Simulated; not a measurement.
# Density of states of GaN

GaN in the cubic space group F4̄3m; a = 4.507 Å. A PBEsol calculation by the program (a plane-wave cutoff of 420 eV and 10 × 10 × 10 k-points); the density of states was taken on 18 × 18 × 18 k-points. Zero is the top of the valence band.

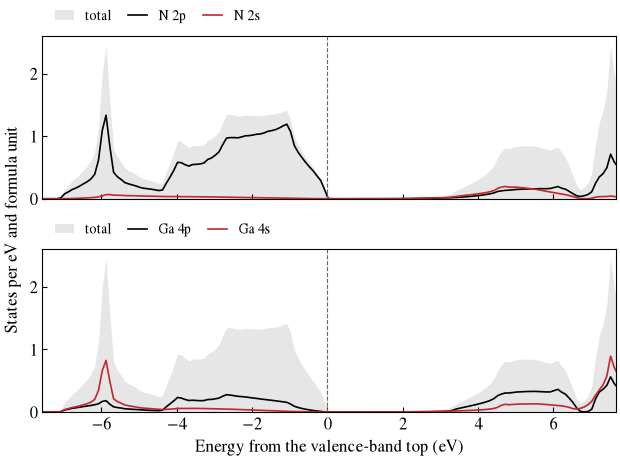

At the top of the valence band, within 1 eV of its edge, the states are mainly N 2p (87 %). A gap of 1.7 eV follows; the lowest empty states (up to 1.5 eV above the edge) are a mix of N 2s (36 %), Ga 4s (30 %) and N 2p (21 %). The highest peak of filled states in the plot, at about −5.9 eV, is a mix of N 2p (54 %) and Ga 4s (31 %).

PBEsol as a rule gives too small a gap.

The run (SCF, bands and DOS, PBEsol, GaN, 2 atoms, k-mesh 10×10×10, cutoff 420 eV, dense mesh 18×18×18) took 1.5 s on 4 threads of Intel Xeon Platinum 8581C at 2.10GHz (Emerald Rapids), shared host.
